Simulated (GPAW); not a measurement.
# Electron bands of KI

KI, cubic, space group Fm3̄m (No. 225); a = 7.066 Å. These bands were calculated in GPAW with the PBE functional (a plane-wave cutoff of 450 eV). Dots are the computed points. Zero is the top of the valence band.

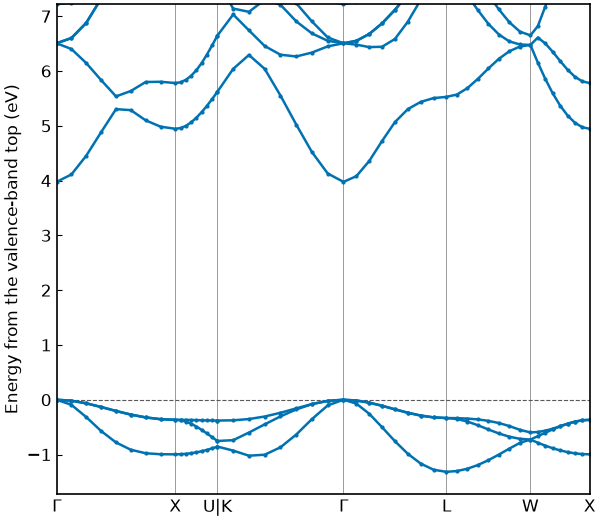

Both band edges lie at Γ on this path. The gap is 3.98 eV and direct on this path, to within 0.01 eV. The uppermost set of filled bands, three in number, spans 1.3 eV on these lines. Gaps from PBE tend to fall short of measured ones, often by a third or more. The run leaves out spin–orbit coupling, which for I splits and shifts bands noticeably.

Measured cost of this study's runs, whether or not they are used above (GPAW, PBE, KI, 2 atoms, cutoff 450 eV), all on 4 MPI ranks of Intel Xeon 6975P-C (Granite Rapids), shared host:

| run | k-mesh | wall time |
| --- | --- | --- |
| SCF | 6×6×6 | 5.9 s |
| bands | – | 9.1 s |

Each time is that of one step. Some steps read the files of earlier runs, which need not all be listed here.
